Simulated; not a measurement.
**Eu2CN2Cl2 (C2/m): the equilibrium volume**

Aim: the volume at which the pressure of Eu2CN2Cl2 (C2/m) vanishes.

Computed with an electronic-structure code (DFT PBE+U (U_eff = 6 eV on Eu 4f), scalar-relativistic, plane waves, PAW, unless a step's input says otherwise).

## Step 1: The starting structure

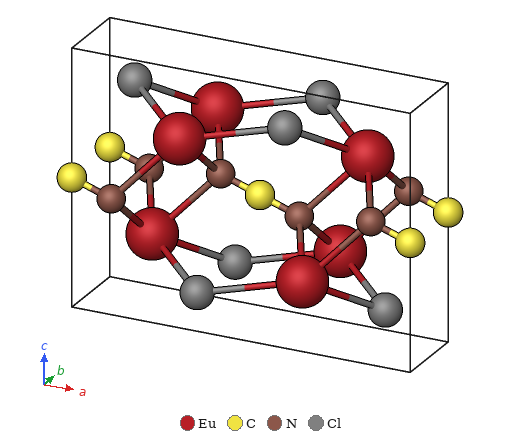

The starting structure, seen slightly off an axis (europium red, carbon yellow, nitrogen brown, chlorine grey). Atoms on the faces are drawn again on the opposite ones. The cell drawn here is the conventional one.

As a file:

```xyz
7
Lattice="4.8260 -2.1220 0.0000 4.8260 2.1220 0.0000 -1.0088 0.0000 7.1758" Properties=species:S:1:pos:R:3 pbc="T T T"
Eu    2.3370    0.0000    5.2412
Eu    6.3062    0.0000    1.9347
C    -0.5044    0.0000    3.5879
N     0.6713    0.0000    3.2098
N     7.9719    0.0000    3.9661
Cl    3.4251    0.0000    1.0735
Cl    5.2181    0.0000    6.1023
```

Starting moments: Eu 7.00 μB.

## Step 2: At the starting volume (PBE+U, 6×6×4 mesh)

The input, input.yaml:

```yaml
crystal:
  lattice:
    - [4.82597991, -2.12197634, 0.0]
    - [4.82597991, 2.12197634, 0.0]
    - [-1.0087502, 0.0, 7.17584082]
  atoms:
    - { symbol: Eu, position: [0.31846, 0.31846, 0.73039], spin: 7.0 }
    - { symbol: Eu, position: [0.68154, 0.68154, 0.26961], spin: 7.0 }
    - { symbol: C, position: [0.0, 0.0, 0.5] }
    - { symbol: "N", position: [0.1163, 0.1163, 0.4473] }
    - { symbol: "N", position: [0.8837, 0.8837, 0.5527] }
    - { symbol: Cl, position: [0.3705, 0.3705, 0.1496] }
    - { symbol: Cl, position: [0.6295, 0.6295, 0.8504] }
basis:
  ecutwfc: 420
kpoints:
  mp_grid: { grid: [6, 6, 4] }
hamiltonian:
  xc: pbe
  hubbard: { sites: [{ species: Eu, l: f, u_eff: 6.0 }] }
scf:
  occupations: { method: gaussian, width: 0.1 }
  lower_state_search: "off"
output:
  forces: true
  stress: true
  eigenvalues: true
  populations: true
  hubbard: { sites: [{ species: Eu, l: f }] }
magnetization:
  spin_polarized: true
```

Run with:

```console
dft run input.yaml --threads 8 --pin off --max-ram 14336MiB --backend cpu --events-out ev --progress --plain --runs-dir out
```

What it wrote:

```text
Warning: RAYON_NUM_THREADS=8 ignored (pool sized by the plan → 8); use --threads N
Eu: projections on atomic orbitals take those of the free atom [Kr 4d10] 4f7 5s2 5p6 5d0 6s2, of charge +0.00 (hamiltonian.pseudopotentials.projection_atoms); the dataset's partial waves leave at most 1.0e-3 of an orbital's norm unspanned inside its sphere
C: projections on atomic orbitals take those of the free atom [He] 2s2 2p2, of charge +0.00 (hamiltonian.pseudopotentials.projection_atoms); the dataset's partial waves leave at most 3.7e-9 of an orbital's norm unspanned inside its sphere
N: projections on atomic orbitals take those of the free atom [He] 2s2 2p3, of charge +0.00 (hamiltonian.pseudopotentials.projection_atoms); the dataset's partial waves leave at most 9.3e-9 of an orbital's norm unspanned inside its sphere
Cl: projections on atomic orbitals take those of the free atom [Ne] 3s2 3p5, of charge +0.00 (hamiltonian.pseudopotentials.projection_atoms); the dataset's partial waves leave at most 2.1e-7 of an orbital's norm unspanned inside its sphere
Engine: dft, aarch64-unknown-linux-gnu
Pseudopotentials: kind: paw
Pseudopotential: Eu, paw, valence charge 17, recommended cutoff 420 eV (normal), Eu.paw
Pseudopotential: C, paw, valence charge 4, recommended cutoff 420 eV (normal), C.paw
Pseudopotential: N, paw, valence charge 5, recommended cutoff 420 eV (normal), N.paw
Pseudopotential: Cl, paw, valence charge 7, recommended cutoff 420 eV (normal), Cl.paw
Functional definition: PBE
  parameter kappa = 0.804
  parameter beta = 0.06672455060314922
  exchange = pbe_x(kappa = kappa, mu = beta*pi^2/3)
  correlation = pbe_c(beta = beta)
Crystal: 7 atoms, lattice volume = 146.970 Å³
Basis set: ecut = 420 eV, 2863 PW (Γ), exchange–correlation on 72×72×100 points (8 copies of the dense FFT grid, shifted against one another)
Bands: 46, of which v1, the nominal top of the filled ones, is band 31 counted from 1 (30 counted from 0)
Symmetry: 4 space group operations
Space group: C2/m (ITA 12), of the structure as read, at distance tolerance 5.3e-5 Å
Magnetic group: BNS 12.58 (UNI 65), of the structure as read, at distance tolerance 5.3e-5 Å
k-points: 47 of 144
Non-local potential: Eu, projectors of the file, l = 0: 3, l = 1: 2, l = 2: 2, l = 3: 3
Non-local potential: C, projectors of the file, l = 0: 2, l = 1: 2, l = 2: 1
Non-local potential: N, projectors of the file, l = 0: 2, l = 1: 2, l = 2: 1
Non-local potential: Cl, projectors of the file, l = 0: 2, l = 1: 2, l = 2: 2
PAW form: soft (Blöchl's): semilocal exchange-correlation on the pseudo side does not see the compensation charge
PAW one-centre angular grid: Eu, 590 points (default); XC on 64 Gauss nodes
PAW one-centre angular grid: C, 110 points (default); XC on 64 Gauss nodes
PAW one-centre angular grid: N, 110 points (default); XC on 64 Gauss nodes
PAW one-centre angular grid: Cl, 110 points (default); XC on 64 Gauss nodes
Initial density: superposition of atomic densities (chi_scale 0.1, normalization cell, long waves kept (reshape's long-wave potential 0.15 eV rms))
Starting moments: Σ|m| = 14 μB on 2 of 7 sites
Initial wavefunctions: pseudopotential atomic-orbital guess
Functional: x = pbe(κ = 0.804, μ = 0.2195149727645171), c = pbe(β = 0.06672455060314922)
SCF iter   1: F=—  HF=-20721.002224 eV  |F-HF|=—  |Δ(HF+E_count)|=         —  Δρ=2.41e-1 (↑2.41e-1 ↓1.86e-1)  dr2=1.65e1  dr2_m=5.93e1  M=14.000 μB ∫|m|=14.435 μB  β_m=1.00  ethr=3.10e-3  ⟨swp⟩=6.4  Hψ=17489  notcnv=0
preconditioner: auto → Resta (q_TF=auto, 2.363 Å⁻¹)  ε∞=3.8  [insulator: Δε(μ)=3.857 eV  Ē_g=13.981 eV  σ=0.100 eV  W_gap=1.00  n_scr=30 (ndim 8)  ℏωp=23.3 eV  f_vac=0.014  D(μ)=0.00/eV (n_scr^D=0)  ε∞_Penn≈3.8]
spin=Collinear: Resta preconditioning applied to the charge; magnetization (m = ρ↑ − ρ↓) channel mixes plain (no charge-response kernel on spin).
SCF iter   2: F=—  HF=-20705.357736 eV  |F-HF|=—  |Δ(HF+E_count)|=    1.56e1  Δρ=4.59e-2 (↑4.59e-2 ↓2.75e-2)  dr2=5.04e0  dr2_m=1.04e0  M=14.000 μB ∫|m|=14.268 μB  β_m=1.00  ethr=3.10e-3  ⟨swp⟩=4.5  Hψ=11517  notcnv=0  defer=496
SCF iter   3: F=—  HF=-20708.953221 eV  |F-HF|=—  |Δ(HF+E_count)|=    3.60e0  Δρ=1.25e-2 (↑1.25e-2 ↓1.03e-2)  dr2=6.77e-1  dr2_m=1.43e-2  M=14.000 μB ∫|m|=14.243 μB  β_m=1.00  ethr=3.10e-3  ⟨swp⟩=4.8  Hψ=10252  notcnv=0  defer=489
SCF iter   4: F=—  HF=-20715.043502 eV  |F-HF|=—  |Δ(HF+E_count)|=    6.09e0  Δρ=6.79e-3 (↑6.04e-3 ↓6.79e-3)  dr2=1.98e-1  dr2_m=9.75e-3  M=14.000 μB ∫|m|=14.231 μB  β_m=0.30  ethr=1.09e-3  ⟨swp⟩=4.3  Hψ=9834  notcnv=0  defer=493
SCF iter   5: F=—  HF=-20718.336257 eV  |F-HF|=—  |Δ(HF+E_count)|=    3.29e0  Δρ=5.19e-3 (↑5.19e-3 ↓4.59e-3)  dr2=2.51e-2  dr2_m=2.62e-2  M=14.000 μB ∫|m|=14.211 μB  β_m=0.30  ethr=3.19e-4  ⟨swp⟩=4.2  Hψ=8896  notcnv=0  defer=497
SCF iter   6: F=—  HF=-20719.684529 eV  |F-HF|=—  |Δ(HF+E_count)|=    1.35e0  Δρ=4.61e-3 (↑3.71e-3 ↓4.61e-3)  dr2=9.34e-3  dr2_m=2.17e-2  M=14.000 μB ∫|m|=14.204 μB  β_m=0.30  ethr=4.05e-5  ⟨swp⟩=2.5  Hψ=8246  notcnv=0  defer=490
SCF iter   7: F=—  HF=-20720.479029 eV  |F-HF|=—  |Δ(HF+E_count)|=   7.94e-1  Δρ=4.05e-3 (↑4.05e-3 ↓3.86e-3)  dr2=2.85e-3  dr2_m=2.00e-2  M=14.000 μB ∫|m|=14.199 μB  β_m=0.30  ethr=1.51e-5  ⟨swp⟩=3.1  Hψ=7732  notcnv=0  defer=488
Mixer restart at iter 7: flushing history
spin-set hold released at iteration 7 (site moments contracting): the magnetisation degrees of freedom join the quasi-Newton model from the next iteration; the mixer history was flushed
SCF iter   8: F=—  HF=-20720.834725 eV  |F-HF|=—  |Δ(HF+E_count)|=   3.56e-1  Δρ=3.36e-3 (↑3.12e-3 ↓3.36e-3)  dr2=1.59e-3  dr2_m=1.36e-2  M=14.000 μB ∫|m|=14.198 μB  β_m=0.65  ethr=4.60e-6  ⟨swp⟩=2.2  Hψ=7511  notcnv=0  defer=486
SCF iter   9: F=—  HF=-20721.181949 eV  |F-HF|=—  |Δ(HF+E_count)|=   3.47e-1  Δρ=1.68e-3 (↑1.68e-3 ↓6.34e-4)  dr2=1.39e-3  dr2_m=1.77e-3  M=14.000 μB ∫|m|=14.195 μB  β_m=0.65  ethr=2.57e-6  ⟨swp⟩=3.2  Hψ=9939  notcnv=0  defer=484
SCF iter  10: F=—  HF=-20721.181712 eV  |F-HF|=—  |Δ(HF+E_count)|=   2.37e-4  Δρ=4.44e-4 (↑2.43e-4 ↓4.44e-4)  dr2=1.56e-4  dr2_m=1.47e-4  M=14.000 μB ∫|m|=14.197 μB  β_m=0.69  ethr=2.24e-6  ⟨swp⟩=2.2  Hψ=7324  notcnv=0  defer=483
SCF iter  11: F=—  HF=-20721.182025 eV  |F-HF|=—  |Δ(HF+E_count)|=   3.13e-4  Δρ=1.70e-4 (↑1.20e-4 ↓1.70e-4)  dr2=3.46e-5  dr2_m=2.53e-5  M=14.000 μB ∫|m|=14.197 μB  β_m=0.85  ethr=2.52e-7  ⟨swp⟩=2.1  Hψ=7121  notcnv=0  defer=479
SCF iter  12: F=—  HF=-20721.182124 eV  |F-HF|=—  |Δ(HF+E_count)|=   9.85e-5  Δρ=4.03e-5 (↑3.48e-5 ↓4.03e-5)  dr2=7.79e-6  dr2_m=9.19e-7  M=14.000 μB ∫|m|=14.197 μB  β_m=0.92  ethr=5.57e-8  ⟨swp⟩=2.0  Hψ=7088  notcnv=0  defer=479
SCF iter  13: F=—  HF=-20721.182139 eV  |F-HF|=—  |Δ(HF+E_count)|=   1.54e-5  Δρ=2.62e-5 (↑2.53e-5 ↓2.62e-5)  dr2=4.44e-6  dr2_m=1.27e-9  M=14.000 μB ∫|m|=14.198 μB  β_m=0.79  ethr=1.26e-8  ⟨swp⟩=2.0  Hψ=6591  notcnv=0  defer=479
iter 14 met the thresholds in force, and the SCF goes on: an eigenvalue changes by 0.32 meV, over its tolerance of 0.07 meV (output.eigenvalues, Limitations)
SCF iter  14: F=-20721.182141 eV  HF=-20721.182141 eV  |F-HF|=1.88e-7  |Δ(HF+E_count)|=   1.56e-6  Δρ=4.33e-6 (↑2.79e-6 ↓4.33e-6)  dr2=8.79e-8  dr2_m=9.46e-9  M=14.000 μB ∫|m|=14.198 μB  β_m=0.89  ethr=1.61e-10  ⟨swp⟩=23.3  Hψ=37940  notcnv=0
iter 15 met the thresholds in force, and the SCF goes on: an eigenvalue changes by 0.054 meV, over its tolerance of 0.053 meV (output.eigenvalues, Limitations)
SCF iter  15: F=-20721.182141 eV  HF=-20721.182141 eV  |F-HF|=1.01e-9  |Δ(HF+E_count)|=   2.27e-7  Δρ=1.03e-6 (↑1.03e-6 ↓4.75e-7)  dr2=3.29e-9  dr2_m=3.97e-10  M=14.000 μB ∫|m|=14.198 μB  β_m=1.00  ethr=1.42e-10  ⟨swp⟩=4.4  Hψ=16413  notcnv=0
Mixer restart at iter 15: flushing history
SCF iter  16: F=-20721.182141 eV  HF=-20721.182141 eV  |F-HF|=8.45e-9  |Δ(HF+E_count)|=   5.32e-9  Δρ=1.07e-6 (↑1.07e-6 ↓6.92e-7)  dr2=8.75e-9  dr2_m=1.46e-10  M=14.000 μB ∫|m|=14.198 μB  ethr=5.31e-12  ⟨swp⟩=2.3  Hψ=14284  notcnv=0
SCF 1 converged in 16 iterations: F = -20721.182141 eV  dr2 = 8.75e-9
SCF converged after 16 iterations
an eigenvalue changed by more than its tolerance at an iteration that met the thresholds in force, so the SCF went on 2 times, its first undamped step at iteration 15: the last check found none over its tolerance
Magnetization: 14.0000 μB (38.0000 up, 24.0000 down)
Absolute magnetization: 14.1975 μB (∫|ρ↑−ρ↓|, with the PAW one-centre terms)
Spin contamination: 0.0133 ħ² per cell (⟨S²⟩ above its minimum at these occupations)
Per-site moments (μB) at R_I (Å): [(6.785517966347813, 1.0743215468527023), (6.785517966347816, 1.074321546852702), (0.0010852351244728417, 0.5094405314767794), (-0.016168581461451288, 0.5094405314767798), (-0.016168581461451212, 0.5094405314767794), (-0.014220708372107699, 1.2393559796373508), (-0.014220708372107984, 1.2393559796373508)]
Free energy (F): -20721.182141 eV
Harris-Foulkes:  -20721.182141 eV  (|F-HF|=8.45e-9)
Internal energy: -20721.182141 eV  (E = F + TS)
E sigma→0 (E₀):  -20721.182141 eV
Fermi energy:    8.306316 eV
--- Per-component energies (eV) ---
  E_band       = -155.993035
  E_kinetic    = 1372.329689
  E_local      = -5691.846638  (includes V_loc(G=0)·N_el)
  E_nonlocal   = 1143.480142
  E_hartree    = 2209.181383
  E_xc         = -734.706722
  E_vxc        = -858.849911  (∫ρ·V_xc dr)
  E_hubbard    = 0.183054  (on-site DFT+U / exact-exchange correction)
  E_vhub       = -41.629006  (the Hubbard potential's part of the band-sum identity)
  E_paw        = -14459.185858  (= ΣΔE_a)
  E_vpaw       = -497.843543  (= ΣTr[D̂ρ^β])
  E_aug_tail   = 0.000379  (compensation charges beyond the density's cutoff)
  E_ewald      = -4560.617570
  E_smearing   = -0.000000  (= −TS)
  E_closure    = -0.000000  (closes the sum)
  Σ components = -20721.182141   (vs F -20721.182141, Δ=0.00e0)
--- Forces (eV/Å), atoms counted from 1 ---
  atom   1  Eu     0.00131090     0.00000000    -0.03545244
  atom   2  Eu    -0.00131090     0.00000000     0.03545244
  atom   3  C      0.00000000     0.00000000     0.00000000
  atom   4  N      0.10622611     0.00000000    -0.06763660
  atom   5  N     -0.10622611     0.00000000     0.06763660
  atom   6  Cl     0.01391607     0.00000000    -0.03736160
  atom   7  Cl    -0.01391607     0.00000000     0.03736160
  max |Σ_I F_I| component: 1.39e-17 eV/Å
--- Stress (GPa, compression-positive) ---
        1.300839       0.000000      -0.174412
        0.000000       0.816943       0.000000
       -0.174412       0.000000       0.901818
  P = ⅓ Tr σ = 1.0065 GPa (10.065 kbar)
--- Band table (eV; the first three rows and the last of 94) ---
  k-point 0 ↑: bands = ["-32.4071", "-32.3969", "-11.9255", "-11.4694", "-11.3527", "-11.2793", "-11.2366", "-11.2285", "-10.8365", "-9.1214", "-8.1848", "-8.0207", "0.5528", "1.4871", "1.7807", "2.0825", "2.9192", "2.9909", "3.4925", "3.8069", "3.8831", "4.0422", "5.0160", "5.0681", "6.1309", "6.1468", "6.1511", "6.1680", "6.1692", "6.1740", "6.1854", "6.2159", "6.2380", "6.2615", "6.3129", "6.3592", "6.3668", "6.3762", "9.8633", "10.3660", "10.7650", "11.5347", "11.7145", "11.7661", "12.0985", "12.5247"]
  k-point 1 ↑: bands = ["-32.4066", "-32.3974", "-11.9099", "-11.4820", "-11.3480", "-11.2877", "-11.2768", "-11.2310", "-10.7880", "-9.1239", "-8.1917", "-8.0143", "0.5348", "1.4972", "1.7694", "2.0415", "3.0055", "3.0659", "3.5578", "3.7697", "3.8405", "3.8652", "5.0095", "5.0951", "6.1101", "6.1449", "6.1540", "6.1575", "6.1741", "6.1835", "6.2022", "6.2218", "6.2404", "6.2666", "6.2956", "6.3537", "6.3647", "6.3784", "10.1004", "10.3046", "10.9087", "11.6082", "11.9268", "11.9760", "12.1562", "12.3868"]
  k-point 2 ↑: bands = ["-32.4059", "-32.3980", "-11.8924", "-11.4983", "-11.3433", "-11.3288", "-11.2740", "-11.2339", "-10.7475", "-9.1264", "-8.1981", "-8.0085", "0.5197", "1.4992", "1.7583", "2.0055", "3.1266", "3.1728", "3.6381", "3.6610", "3.7238", "3.7601", "5.0024", "5.1172", "6.0909", "6.1456", "6.1574", "6.1601", "6.1793", "6.1910", "6.2116", "6.2162", "6.2420", "6.2707", "6.2924", "6.3289", "6.3701", "6.3824", "10.0485", "10.7889", "10.9691", "11.6132", "11.7273", "12.1635", "12.3267", "12.5238"]
  k-point 46 ↓: bands = ["-29.2659", "-29.2539", "-11.4273", "-9.9486", "-9.4371", "-9.3841", "-8.9525", "-8.8943", "-8.8939", "-8.4593", "-7.6062", "-7.5768", "0.9871", "1.4730", "1.7137", "1.8311", "2.8959", "3.1634", "3.5520", "3.7481", "4.1319", "4.1323", "5.6531", "5.6650", "10.8466", "11.1102", "11.1568", "11.2996", "12.0924", "12.7571", "12.8360", "12.9280", "13.0407", "13.6005", "13.7460", "14.0627", "14.2267", "14.7127", "15.4180", "15.4421", "16.2826", "16.4045", "16.6657", "16.7111", "16.7754", "16.7756"]
Occupation matrices written to <dir>
--- Löwdin populations: 7 sites ---
  site symbol       q [e]    m [muB]
     0     Eu     16.3802     7.0391
     1     Eu     16.3802     7.0391
     2      C      3.6931     0.0069
     3      N      5.4426    -0.0284
     4      N      5.4426    -0.0284
     5     Cl      7.2453    -0.0196
     6     Cl      7.2453    -0.0196
  spilling = 0.002753 (of n_electrons = 62.000000)
--- Occupation matrices: 2 shells (run DFT+U table (all-electron-ortho-atomic); ε = 6.04e-5) ---
  Eu0 f_4F: site group Cs (m)
  Eu0 f_4F up     Tr n = 6.9843  λ = 0.995 0.997 0.998 0.998 0.998 0.998 0.999  [z(x2-y2) 0.57 A'(1.00) | xz2 0.45 A'(1.00) | xyz 0.85 A''(1.00) | yz2 0.90 A''(1.00) | x(x2-3y2) 0.41 A'(1.00) | y(3x2-y2) 0.95 A''(1.00) | z3 0.60 A'(1.00)]
  Eu0 f_4F dn     Tr n = 0.0149  λ = 0.001 0.001 0.001 0.002 0.002 0.003 0.004  [x(x2-3y2) 0.46 A'(1.00) | 2× y(3x2-y2) 0.27 A'(0.50) | yz2 0.54 A''(1.00) | xyz 1.00 A''(1.00) | xz2 0.47 A'(1.00) | z3 0.45 A'(1.00)]
  Eu1 f_4F: site group Cs (m)
  Eu1 f_4F up     Tr n = 6.9843  λ = 0.995 0.997 0.998 0.998 0.998 0.998 0.999  [z(x2-y2) 0.57 A'(1.00) | xz2 0.45 A'(1.00) | xyz 0.85 A''(1.00) | yz2 0.90 A''(1.00) | x(x2-3y2) 0.41 A'(1.00) | y(3x2-y2) 0.95 A''(1.00) | z3 0.60 A'(1.00)]
  Eu1 f_4F dn     Tr n = 0.0149  λ = 0.001 0.001 0.001 0.002 0.002 0.003 0.004  [x(x2-3y2) 0.46 A'(1.00) | 2× y(3x2-y2) 0.27 A'(0.50) | yz2 0.54 A''(1.00) | xyz 1.00 A''(1.00) | xz2 0.47 A'(1.00) | z3 0.45 A'(1.00)]
  Tr n, λ and their labels are of the run-group-symmetrised matrices; stabiliser: 4 of 8 elements of G0×{1,Θ} (closed), max defect 9.7e-16 at τ = 1.3e-5
```

Wall time 17 s (8 threads of Arm Neoverse V1, shared host); peak memory 1.1 GiB.

Result: volume 20.996 Å³/atom, pressure 1.01 GPa, mesh gap 3.11 eV, spin moments in the atoms' spheres Eu 6.79 μB.

(Part 1 of 2 ends here.)
